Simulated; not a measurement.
# Fitting and testing ρ(T) of BaAs2Ru2 (I4/mmm)

Aim: condense the phonon-limited resistivity of BaAs2Ru2 (I4/mmm) into a transport Debye temperature and an amplitude, and test the fit on a temperature held back.

The resistivities were computed with an electronic-structure code (DFT PBEsol, scalar-relativistic, plane waves, PAW) from the linearised Boltzmann equation with harmonic phonons, on q 4×4×4, k 12×12×12, scattering 20×20×20; the fit below is done by hand on them.

**Measured values to reproduce.**

“Magnetic, Thermal, and Transport Properties of Layered Arsenides BaRu2As2 and SrRu2As2” (2009, arxiv:0901.4582) reports for BaRu2As2, by 4-probe DC resistivity (sintered polycrystalline pellet, small impurity content): resistivity at 310 K (polycrystalline average at 310 K) 170 μΩ cm.

### 1. What is given

Symmetry: I4/mmm, No. 139, tetragonal system. Conventional cell: a = 4.144 Å, b = 4.144 Å, c = 12.048 Å, α = 90.00°, β = 90.00°, γ = 90.00°. Ba on site a is surrounded by 8 As at 3.43 Å and 8 Ru at 3.66 Å. As on site e has 4 Ru at 2.41 Å and 4 Ba at 3.43 Å as nearest neighbours. Ru on site d has 4 As at 2.41 Å and 4 Ru at 2.93 Å and 4 Ba at 3.66 Å as nearest neighbours.

This is the relaxed cell of the run, from steps not shown here.

The mean resistivity of the three axes from 50 to 800 K, with one row held back; the colder rows stay outside the fit and test it at the end:

| T (K) | ρ (μΩ cm) |
| --- | --- |
| 50 | 1.814 |
| 80 | 4.529 |
| 100 | 6.522 |
| 150 | ? |
| 200 | 16.60 |
| 273 | 23.73 |
| 300 | 26.33 |
| 400 | 35.96 |
| 500 | 45.62 |
| 600 | 55.37 |
| 800 | 75.08 |

### 2. The fit

Bloch and Grüneisen's form is ρ(T) = A (T/Θ)⁵ J₅(Θ/T), with J₅(z) the integral of x⁵/((eˣ − 1)(1 − e⁻ˣ)) from 0 to z. It goes as T⁵ far below Θ and as A T/(4Θ) far above. For a trial Θ the best A is the geometric mean of ρ/[(T/Θ)⁵ J₅] over the rows, and the scatter of that ratio measures the fit:

| Θ (K) | A (μΩ cm) | scatter (%) |
| --- | --- | --- |
| 136 | 44.09 | 17.7 |
| 180 | 61.30 | 10.2 |
| 204 | 71.67 | 5.9 |
| 226 | 81.89 | 3.4 |
| 248 | 92.86 | 5.9 |
| 282 | 111.5 | 13.2 |
| 340 | 148.4 | 27.1 |

The scatter is least at Θ = 226 K, with A = 81.89 μΩ cm (3.4 % r.m.s.).

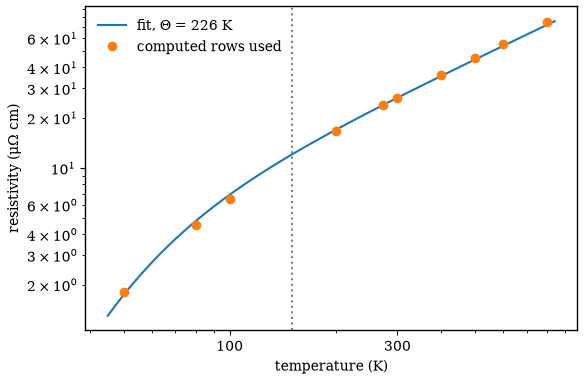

The fit through the rows used; the dotted line marks the temperature held back.

### 3. The row held back

At T = 150 K, Θ/T = 1.507, J₅ = 1.139 and (T/Θ)⁵ = 0.1288, so the fit gives 12.01 μΩ cm. The computed value is 11.61 μΩ cm: the fit is off by +3.45 %. Outside its range, at 20 K, it gives 0.0536 against 0.113 μΩ cm computed, 0.48 times that; at that temperature the run's own test moves by 3 % between meshes in the component that moves most. Among the rows used, the largest miss is +6.0 %, at 100 K.

### 4. Reading Θ and A

Θ = 226 K is 1.41 times ħω_log/k_B (160 K) and 0.55 of the highest phonon frequency (414 K). The high-temperature slope of the fit, A/(4Θ), is 0.0906 μΩ cm/K. The same slope from the run's transport coupling and plasma energy, 2π k_B λ_tr/(ħ ε₀ ω_p²) with λ_tr = 0.234, 0.234, 0.178 (xx, yy, zz) and ħω_p = 3.19, 3.19, 2.64 (xx, yy, zz) eV, is 0.0960 μΩ cm/K in the mean of the axes, +6.0 % from it. For comparison, the computed rows rise by 0.0986 μΩ cm/K between the two hottest.

### 5. What came out

```
Θ                                            : 226 K
A                                            : 81.89 μΩ cm
scatter of the fit                           : 3.4 %
held-back row at 150 K, fit against computed : 12.01 against 11.61 μΩ cm
```

In words: Two numbers, Θ = 226 K and A = 81.9 μΩ cm, hold the computed ρ(T) from 50 to 800 K within 3.40 % r.m.s. and predict the held-back row within 3.45 %. At 20 K, outside the rows fitted, it gives 0.48 times the computed value. The misses are not random: the largest is +6.0 %, at 100 K. By the run's own test the resistivity at 300 K moves by 2 % between its two finest scattering meshes, in the component that moves most. The mean hides an anisotropy: at 300 K the components are 25.0, 25.0, 29.0 (xx, yy, zz) μΩ cm. The relaxed volume lies -4.3 % from the database entry, whose temperature is not recorded here; volume shifts the phonons and ρ. The fit describes the calculation: impurities, thermal expansion, changes of phase and anharmonicity are in neither.

Comparison with the measured values:

| quantity | measured | q 4×4×4, fine 20×20×20 |
| --- | --- | --- |
| resistivity at 310 K (computed: phonon part alone; the measured value holds the sample's residual resistivity) (μΩ cm) | 170 | 27.28 (-84.0 %) |

Measured values from arxiv:0901.4582 (2009).

How well it matches: The resistivity at 310 K is off by -84.0 %: a clear miss.

Cost of the run (DFPT phonons and electron-phonon coupling, PBEsol, BaAs2Ru2, 5 atoms, k-mesh 12×12×12, cutoff 420 eV, q-mesh 4×4×4, dense mesh 20×20×20): 4.8 min of wall time on 1 × NVIDIA GB200 with 16 threads of Arm Neoverse V2, shared host.

[Logs are printed without paths, hosts, clocks, repeated set-up lines and the standing remarks that a program may print on its own settings, such as how far it seeks lower states.]

[Hosts, paths, dates, database ids (printed as entryN), source tags and the programs' standing remarks are cut or masked in the printed files.]
